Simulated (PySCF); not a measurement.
# SiNH₅: electronic structure in real space, part 3 of 3

Aim: take SiNH₅ and analyse its density (charges, bond critical points, surface potential), see where an electron leaves and enters and measure its response to a uniform field.

PySCF 2.14.0; Gaussian basis, gas phase.

### 6 Response to an electric field (PBE0/def2-tzvp)

The input, input.py:

```python
import numpy as np
from pyscf import gto, scf, dft
from pyscf.scf import atom_ks, atom_hf
from scipy.linalg import block_diag

def solve(mol, dm0=None, hcore=None):
    mf = (dft.UKS if mol.spin else dft.RKS)(mol, xc='pbe0')
    mf.grids.level = 3
    mf = mf.density_fit(auxbasis='def2-universal-jkfit')
    mf.conv_tol, mf.max_cycle = 1e-8, 80
    if hcore is not None:
        mf.get_hcore = lambda *args: hcore
    mf.kernel(dm0)
    if not mf.converged:
        mf = mf.newton().run(mf.mo_coeff, mf.mo_occ, max_cycle=30)
    assert mf.converged, 'SCF not converged'
    return mf

mol = gto.M(atom='''
N     -1.14068     0.00027     0.06824
Si     0.58077     0.00045    -0.00224
H     -1.63654    -0.82465    -0.22978
H     -1.63749     0.82023    -0.24043
H      0.98684    -1.21489     0.69846
H      1.15578    -0.01441    -1.35724
H      0.98542     1.22552     0.68265
''', basis='def2-tzvp', charge=0, spin=0, verbose=4)
field = np.array([0.004, 0.0, 0.0])  # atomic units
mol.set_common_orig(mol.atom_charges() @ mol.atom_coords() / mol.atom_charges().sum())
mf = solve(mol)
out = dict(dm0=mf.make_rdm1(), d0=mf.dip_moment(unit='AU'), e0=mf.e_tot)
for name, sign in (('p', 1), ('m', -1)):
    h = mf.get_hcore() + sign * np.einsum('x,xij->ij', field, mol.intor('int1e_r'))
    mi = solve(mol, mf.make_rdm1(), h)
    out.update({'dm' + name: mi.make_rdm1(), 'd' + name: mi.dip_moment(unit='AU'), 'e' + name: mi.e_tot})
# spherically averaged free atoms, for the promolecule
atm = atom_ks.get_atm_nrks(mol, xc='pbe0')
pro = block_diag(*[(atm[a[0]][2] * atm[a[0]][3]) @ atm[a[0]][2].T for a in mol._atom])
np.savez('result.npz', pro=pro, **out)
```

Started as:

```bash
OMP_NUM_THREADS=1 python input.py
```

Standard output:

```text
[ENV] PYSCF_TMPDIR <dir>
[ENV] PYSCF_MAX_MEMORY 2200
[INPUT] verbose = 4
[INPUT] num. atoms = 7
[INPUT] num. electrons = 26
[INPUT] charge = 0
[INPUT] spin (= nelec alpha-beta = 2S) = 0
[INPUT] symmetry False subgroup None
[INPUT] Mole.unit = angstrom
[INPUT] Symbol           X                Y                Z      unit          X                Y                Z       unit  Magmom
[INPUT]  1 N     -1.140680000000   0.000270000000   0.068240000000 AA   -2.155572795769   0.000510226054   0.128954910740 Bohr   0.0
[INPUT]  2 Si     0.580770000000   0.000450000000  -0.002240000000 AA    1.097496241364   0.000850376756  -0.004232986519 Bohr   0.0
[INPUT]  3 H     -1.636540000000  -0.824650000000  -0.229780000000 AA   -3.092612391896  -1.558362648623  -0.434221268903 Bohr   0.0
[INPUT]  4 H     -1.637490000000   0.820230000000  -0.240430000000 AA   -3.094407631714   1.550010059152  -0.454346852129 Bohr   0.0
[INPUT]  5 H      0.986840000000  -1.214890000000   0.698460000000 AA    1.864857328766  -2.295809371473   1.319898108964 Bohr   0.0
[INPUT]  6 H      1.155780000000  -0.014410000000  -1.357240000000 AA    2.184107660250  -0.027230953455  -2.564811885305 Bohr   0.0
[INPUT]  7 H      0.985420000000   1.225520000000   0.682650000000 AA    1.862173917669   2.315897160177   1.290021538934 Bohr   0.0

nuclear repulsion = 65.1687167133938
number of shells = 44
number of NR pGTOs = 149
number of NR cGTOs = 98
basis = def2-tzvp
ecp = {}

******** <class 'pyscf.df.df_jk.DFRKS'> ********
method = DFRKS
initial guess = minao
damping factor = 0
level_shift factor = 0
DIIS = <class 'pyscf.scf.diis.CDIIS'>
diis_start_cycle = 1
diis_space = 8
diis_damp = 0
SCF conv_tol = 1e-08
SCF conv_tol_grad = None
SCF max_cycles = 80
direct_scf = False
XC library pyscf.dft.libxc version 7.0.0
    S. Lehtola, C. Steigemann, M. J.T. Oliveira, and M. A.L. Marques.,  SoftwareX 7, 1–5 (2018)
XC functionals = pbe0
    C. Adamo and V. Barone.,  J. Chem. Phys. 110, 6158 (1999)
    M. Ernzerhof and G. E. Scuseria.,  J. Chem. Phys. 110, 5029 (1999)
radial grids:
    Treutler-Ahlrichs [JCP 102, 346 (1995); DOI:10.1063/1.469408] (M4) radial grids

becke partition: Becke, JCP 88, 2547 (1988); DOI:10.1063/1.454033
pruning grids: <function nwchem_prune at 0xe4c81279f6a0>
grids dens level: 3
symmetrized grids: False
atomic radii adjust function: <function treutler_atomic_radii_adjust at 0xe4c8127dc5e0>
small_rho_cutoff = 0
Set gradient conv threshold to 0.0001
Initial guess from minao.
tot grids = 82128
******** <class 'pyscf.df.df.DF'> ********
auxbasis = def2-universal-jkfit
init E= -346.997560775189
  HOMO = -0.31411568459356  LUMO = -0.0313683006598886  gap/eV = 7.69395
cycle= 1 E= -347.070842772997  delta_E= -0.0733  |g|= 0.407  |ddm|= 1.73
  HOMO = -0.186584894860893  LUMO = 0.0251477412698407  gap/eV = 5.76154
cycle= 2 E= -347.037225302519  delta_E= 0.0336  |g|= 0.565  |ddm|= 0.588
  HOMO = -0.273676929810101  LUMO = 0.0115581194968861  gap/eV = 7.76164
cycle= 3 E= -347.105303507849  delta_E= -0.0681  |g|= 0.0316  |ddm|= 0.364
  HOMO = -0.270901749791097  LUMO = 0.0116780002538093  gap/eV = 7.68939
cycle= 4 E= -347.105532161284  delta_E= -0.000229  |g|= 0.00559  |ddm|= 0.0253
  HOMO = -0.271190235413332  LUMO = 0.0119086807773812  gap/eV = 7.70351
cycle= 5 E= -347.10553953615  delta_E= -7.37e-06  |g|= 0.00131  |ddm|= 0.00547
  HOMO = -0.271323420642897  LUMO = 0.011833181565347  gap/eV = 7.70508
cycle= 6 E= -347.105539910605  delta_E= -3.74e-07  |g|= 0.000241  |ddm|= 0.00127
  HOMO = -0.271305711311602  LUMO = 0.011853364317755  gap/eV = 7.70515
cycle= 7 E= -347.105539921802  delta_E= -1.12e-08  |g|= 3.98e-05  |ddm|= 0.000233
  HOMO = -0.271303016016351  LUMO = 0.0118510825250233  gap/eV = 7.70502
cycle= 8 E= -347.105539922272  delta_E= -4.7e-10  |g|= 6.69e-06  |ddm|= 4.32e-05
  HOMO = -0.271301835454135  LUMO = 0.011851725489624  gap/eV = 7.70500
Extra cycle  E= -347.10553992228  delta_E= -7.62e-12  |g|= 4.21e-06  |ddm|= 8.88e-06
converged SCF energy = -347.10553992228
Dipole moment(X, Y, Z, A.U.): -0.34369,  0.00015, -0.33901

******** <class 'pyscf.df.df_jk.DFRKS'> ********
method = DFRKS
initial guess = minao
damping factor = 0
level_shift factor = 0
DIIS = <class 'pyscf.scf.diis.CDIIS'>
diis_start_cycle = 1
diis_space = 8
diis_damp = 0
SCF conv_tol = 1e-08
SCF conv_tol_grad = None
SCF max_cycles = 80
direct_scf = False
XC library pyscf.dft.libxc version 7.0.0
    S. Lehtola, C. Steigemann, M. J.T. Oliveira, and M. A.L. Marques.,  SoftwareX 7, 1–5 (2018)
XC functionals = pbe0
    C. Adamo and V. Barone.,  J. Chem. Phys. 110, 6158 (1999)
    M. Ernzerhof and G. E. Scuseria.,  J. Chem. Phys. 110, 5029 (1999)
radial grids:
    Treutler-Ahlrichs [JCP 102, 346 (1995); DOI:10.1063/1.469408] (M4) radial grids

becke partition: Becke, JCP 88, 2547 (1988); DOI:10.1063/1.454033
pruning grids: <function nwchem_prune at 0xe4c81279f6a0>
grids dens level: 3
symmetrized grids: False
atomic radii adjust function: <function treutler_atomic_radii_adjust at 0xe4c8127dc5e0>
small_rho_cutoff = 0
Overwritten attributes  get_hcore  of <class 'pyscf.df.df_jk.DFRKS'>
Set gradient conv threshold to 0.0001
tot grids = 82128
******** <class 'pyscf.df.df.DF'> ********
auxbasis = def2-universal-jkfit
init E= -347.104165155099
  HOMO = -0.276051150793119  LUMO = 0.0100347634086937  gap/eV = 7.78479
cycle= 1 E= -347.104419596614  delta_E= -0.000254  |g|= 0.0102  |ddm|= 0.0635
  HOMO = -0.272327760262844  LUMO = 0.0108383233346849  gap/eV = 7.70534
cycle= 2 E= -347.104422196121  delta_E= -2.6e-06  |g|= 0.012  |ddm|= 0.0166
  HOMO = -0.274139428422298  LUMO = 0.0105942819880802  gap/eV = 7.74800
cycle= 3 E= -347.10445469888  delta_E= -3.25e-05  |g|= 0.00204  |ddm|= 0.00773
  HOMO = -0.273963703317296  LUMO = 0.0106537404305662  gap/eV = 7.74484
cycle= 4 E= -347.104455561323  delta_E= -8.62e-07  |g|= 0.000234  |ddm|= 0.00141
  HOMO = -0.274011848088438  LUMO = 0.0106301342947575  gap/eV = 7.74550
cycle= 5 E= -347.104455574901  delta_E= -1.36e-08  |g|= 7.2e-05  |ddm|= 0.000284
  HOMO = -0.274004970438323  LUMO = 0.0106337493763604  gap/eV = 7.74541
cycle= 6 E= -347.104455575938  delta_E= -1.04e-09  |g|= 5.63e-06  |ddm|= 6.16e-05
  HOMO = -0.274003025031565  LUMO = 0.0106346500129355  gap/eV = 7.74539
Extra cycle  E= -347.104455575946  delta_E= -8.07e-12  |g|= 3.57e-06  |ddm|= 1.1e-05
converged SCF energy = -347.104455575946
Dipole moment(X, Y, Z, A.U.): -0.19860,  0.00008, -0.34249

******** <class 'pyscf.df.df_jk.DFRKS'> ********
method = DFRKS
initial guess = minao
damping factor = 0
level_shift factor = 0
DIIS = <class 'pyscf.scf.diis.CDIIS'>
diis_start_cycle = 1
diis_space = 8
diis_damp = 0
SCF conv_tol = 1e-08
SCF conv_tol_grad = None
SCF max_cycles = 80
direct_scf = False
XC library pyscf.dft.libxc version 7.0.0
    S. Lehtola, C. Steigemann, M. J.T. Oliveira, and M. A.L. Marques.,  SoftwareX 7, 1–5 (2018)
XC functionals = pbe0
    C. Adamo and V. Barone.,  J. Chem. Phys. 110, 6158 (1999)
    M. Ernzerhof and G. E. Scuseria.,  J. Chem. Phys. 110, 5029 (1999)
radial grids:
    Treutler-Ahlrichs [JCP 102, 346 (1995); DOI:10.1063/1.469408] (M4) radial grids

becke partition: Becke, JCP 88, 2547 (1988); DOI:10.1063/1.454033
pruning grids: <function nwchem_prune at 0xe4c81279f6a0>
grids dens level: 3
symmetrized grids: False
atomic radii adjust function: <function treutler_atomic_radii_adjust at 0xe4c8127dc5e0>
small_rho_cutoff = 0
Set gradient conv threshold to 0.0001
tot grids = 82128
******** <class 'pyscf.df.df.DF'> ********
auxbasis = def2-universal-jkfit
init E= -347.106914689462
  HOMO = -0.265835338688422  LUMO = 0.010093935887145  gap/eV = 7.50842
cycle= 1 E= -347.107167381448  delta_E= -0.000253  |g|= 0.0107  |ddm|= 0.0642
  HOMO = -0.270453388989406  LUMO = 0.0107900598927202  gap/eV = 7.65302
cycle= 2 E= -347.107165612725  delta_E= 1.77e-06  |g|= 0.0133  |ddm|= 0.0179
  HOMO = -0.268356483180124  LUMO = 0.0107581050665537  gap/eV = 7.59509
cycle= 3 E= -347.107205401398  delta_E= -3.98e-05  |g|= 0.0019  |ddm|= 0.00846
  HOMO = -0.268489273986109  LUMO = 0.010599280013821  gap/eV = 7.59439
cycle= 4 E= -347.107206177542  delta_E= -7.76e-07  |g|= 0.000244  |ddm|= 0.00136
  HOMO = -0.268436577900221  LUMO = 0.0106257756361821  gap/eV = 7.59367
cycle= 5 E= -347.107206192522  delta_E= -1.5e-08  |g|= 7.21e-05  |ddm|= 0.000295
  HOMO = -0.268444099860897  LUMO = 0.0106221026099327  gap/eV = 7.59378
cycle= 6 E= -347.107206193554  delta_E= -1.03e-09  |g|= 5.95e-06  |ddm|= 6.08e-05
  HOMO = -0.268446482849772  LUMO = 0.0106212570601656  gap/eV = 7.59382
Extra cycle  E= -347.107206193563  delta_E= -9.55e-12  |g|= 4.12e-06  |ddm|= 1.18e-05
converged SCF energy = -347.107206193563
Dipole moment(X, Y, Z, A.U.): -0.48960,  0.00021, -0.33508
Spherically averaged atomic KS for {'Si', 'H', 'N'}

******** <class 'pyscf.scf.atom_ks.AtomSphAverageRKS'> ********
method = AtomSphAverageRKS
initial guess = vsap
damping factor = 0
level_shift factor = 0
diis_start_cycle = 1
diis_space = 12
SCF conv_tol = 1e-09
SCF conv_tol_grad = None
SCF max_cycles = 50
direct_scf = True
direct_scf_tol = 1e-13
XC library pyscf.dft.libxc version 7.0.0
    S. Lehtola, C. Steigemann, M. J.T. Oliveira, and M. A.L. Marques.,  SoftwareX 7, 1–5 (2018)
XC functionals = pbe0
    C. Adamo and V. Barone.,  J. Chem. Phys. 110, 6158 (1999)
    M. Ernzerhof and G. E. Scuseria.,  J. Chem. Phys. 110, 5029 (1999)
radial grids:
    Treutler-Ahlrichs [JCP 102, 346 (1995); DOI:10.1063/1.469408] (M4) radial grids

becke partition: Becke, JCP 88, 2547 (1988); DOI:10.1063/1.454033
pruning grids: <function nwchem_prune at 0xe4c81279f6a0>
grids dens level: 3
symmetrized grids: False
atomic radii adjust function: <function treutler_atomic_radii_adjust at 0xe4c8127dc5e0>
User specified grid scheme (100, 434)
small_rho_cutoff = 0
Set gradient conv threshold to 3.16228e-05
tot grids = 24536
init E= 10.86321838515
cycle= 1 E= 10.8545170524122  delta_E= -0.0087  |g|=    0  |ddm|=  0.3
cycle= 2 E= 10.8519834788907  delta_E= -0.00253  |g|=    0  |ddm|= 0.183
cycle= 3 E= 10.8475066977586  delta_E= -0.00448  |g|=    0  |ddm|= 0.0937
cycle= 4 E= 10.8474782207864  delta_E= -2.85e-05  |g|=    0  |ddm|= 0.0191
cycle= 5 E= 10.8474315987457  delta_E= -4.66e-05  |g|=    0  |ddm|= 0.00957
cycle= 6 E= 10.8474312822731  delta_E= -3.16e-07  |g|=    0  |ddm|= 0.00201
cycle= 7 E= 10.8474307681454  delta_E= -5.14e-07  |g|=    0  |ddm|= 0.00101
cycle= 8 E= 10.8474307646328  delta_E= -3.51e-09  |g|=    0  |ddm|= 0.000212
cycle= 9 E= 10.8474307588806  delta_E= -5.75e-09  |g|=    0  |ddm|= 8.45e-05
cycle= 10 E= 10.8474307589099  delta_E= 2.92e-11  |g|=    0  |ddm|= 2e-05
Extra cycle  E= 10.8474307588789  delta_E= -3.1e-11  |g|=    0  |ddm|= 1.99e-05
Atomic HF for atom  N  converged. SCF energy = 10.8474307588789

******** <class 'pyscf.scf.atom_ks.AtomSphAverageRKS'> ********
method = AtomSphAverageRKS
initial guess = vsap
damping factor = 0
level_shift factor = 0
diis_start_cycle = 1
diis_space = 12
SCF conv_tol = 1e-09
SCF conv_tol_grad = None
SCF max_cycles = 50
direct_scf = True
direct_scf_tol = 1e-13
XC library pyscf.dft.libxc version 7.0.0
    S. Lehtola, C. Steigemann, M. J.T. Oliveira, and M. A.L. Marques.,  SoftwareX 7, 1–5 (2018)
XC functionals = pbe0
    C. Adamo and V. Barone.,  J. Chem. Phys. 110, 6158 (1999)
    M. Ernzerhof and G. E. Scuseria.,  J. Chem. Phys. 110, 5029 (1999)
radial grids:
    Treutler-Ahlrichs [JCP 102, 346 (1995); DOI:10.1063/1.469408] (M4) radial grids

becke partition: Becke, JCP 88, 2547 (1988); DOI:10.1063/1.454033
pruning grids: <function nwchem_prune at 0xe4c81279f6a0>
grids dens level: 3
symmetrized grids: False
atomic radii adjust function: <function treutler_atomic_radii_adjust at 0xe4c8127dc5e0>
User specified grid scheme (100, 434)
small_rho_cutoff = 0
Set gradient conv threshold to 3.16228e-05
tot grids = 24008
init E= -223.994865933702
cycle= 1 E= -224.000951555964  delta_E= -0.00609  |g|=    0  |ddm|= 0.194
cycle= 2 E= -224.001379852336  delta_E= -0.000428  |g|=    0  |ddm|= 0.0854
cycle= 3 E= -224.001498952667  delta_E= -0.000119  |g|=    0  |ddm|= 0.0394
cycle= 4 E= -224.001525235008  delta_E= -2.63e-05  |g|=    0  |ddm|= 0.0207
cycle= 5 E= -224.001533028573  delta_E= -7.79e-06  |g|=    0  |ddm|= 0.0104
cycle= 6 E= -224.001534529924  delta_E= -1.5e-06  |g|=    0  |ddm|= 0.00502
cycle= 7 E= -224.001534975653  delta_E= -4.46e-07  |g|=    0  |ddm|= 0.00252
cycle= 8 E= -224.001535061285  delta_E= -8.56e-08  |g|=    0  |ddm|= 0.0012
cycle= 9 E= -224.001535086708  delta_E= -2.54e-08  |g|=    0  |ddm|= 0.000603
cycle= 10 E= -224.001535091592  delta_E= -4.88e-09  |g|=    0  |ddm|= 0.000288
cycle= 11 E= -224.001535093042  delta_E= -1.45e-09  |g|=    0  |ddm|= 0.000144
cycle= 12 E= -224.001535093382  delta_E= -3.4e-10  |g|=    0  |ddm|= 6.03e-05
Extra cycle  E= -224.001535093413  delta_E= -3.12e-11  |g|=    0  |ddm|= 2.29e-05
Atomic HF for atom  Si  converged. SCF energy = -224.001535093413

******** <class 'pyscf.scf.atom_ks.AtomSphAverageRKS'> ********
method = AtomSphAverageRKS
initial guess = vsap
damping factor = 0
level_shift factor = 0
diis_start_cycle = 1
diis_space = 12
SCF conv_tol = 1e-09
SCF conv_tol_grad = None
SCF max_cycles = 50
direct_scf = True
direct_scf_tol = 1e-13
XC library pyscf.dft.libxc version 7.0.0
    S. Lehtola, C. Steigemann, M. J.T. Oliveira, and M. A.L. Marques.,  SoftwareX 7, 1–5 (2018)
XC functionals = pbe0
    C. Adamo and V. Barone.,  J. Chem. Phys. 110, 6158 (1999)
    M. Ernzerhof and G. E. Scuseria.,  J. Chem. Phys. 110, 5029 (1999)
radial grids:
    Treutler-Ahlrichs [JCP 102, 346 (1995); DOI:10.1063/1.469408] (M4) radial grids

becke partition: Becke, JCP 88, 2547 (1988); DOI:10.1063/1.454033
pruning grids: <function nwchem_prune at 0xe4c81279f6a0>
grids dens level: 3
symmetrized grids: False
atomic radii adjust function: <function treutler_atomic_radii_adjust at 0xe4c8127dc5e0>
User specified grid scheme (100, 434)
small_rho_cutoff = 0
Set gradient conv threshold to 3.16228e-05
tot grids = 26240
init E= 64.7439937116474
cycle= 1 E= 64.7333185423993  delta_E= -0.0107  |g|=    0  |ddm|= 0.281
cycle= 2 E= 64.7332605453907  delta_E= -5.8e-05  |g|=    0  |ddm|= 0.0157
cycle= 3 E= 64.733260103643  delta_E= -4.42e-07  |g|=    0  |ddm|= 0.00174
cycle= 4 E= 64.7332601003715  delta_E= -3.27e-09  |g|=    0  |ddm|= 0.000124
cycle= 5 E= 64.7332601003521  delta_E= -1.94e-11  |g|=    0  |ddm|= 6.32e-06
Extra cycle  E= 64.733260100347  delta_E= -5.06e-12  |g|=    0  |ddm|= 5.82e-06
Atomic HF for atom  H  converged. SCF energy = 64.733260100347
```

Wall time 22 s (1 thread of Arm Neoverse N1, shared host); peak memory 0.42 GiB.

### 7 What the saved matrices give

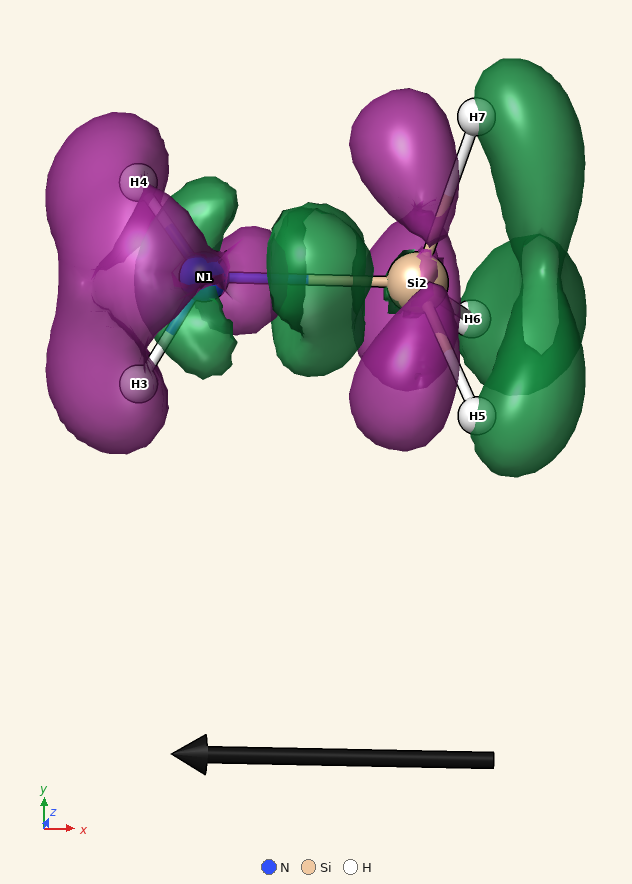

Change of the electron density in a uniform field of 0.21 V/Å along −x (arrow), surfaces at ±0.002 e/Å³ (green: gain, purple: loss).

*What dipole is induced, and what polarisability does it imply?*

The induced dipole is 0.37 D (along the field); α along this axis, from the fields in both directions, is 36 bohr³ (5.4 Å³).

### 8 What came out

The summary covers parts 1 to 3.

| quantity | value |
| --- | --- |
| dipole moment (PBE0/def2-tzvp) | 1.23 D |
| HOMO, LUMO (PBE0/def2-tzvp) | -7.38, 0.32 eV |
| vertical ionisation energy (PBE0/def2-tzvp) | 9.80 eV |
| polarisability along the field (PBE0/def2-tzvp) | 36.4 bohr³ |

What this shows: At PBE0/def2-tzvp: The highest Hirshfeld charge is on Si2 (+0.34 e), the lowest on N1 (−0.32 e). The ionisation energy from two SCF runs, 9.80 eV, lies 2.4 eV above −ε(HOMO) = 7.38 eV of the same level, PBE0/def2-tzvp, since self-interaction lifts this functional's HOMO. All values hold at the given geometry, in the gas phase.
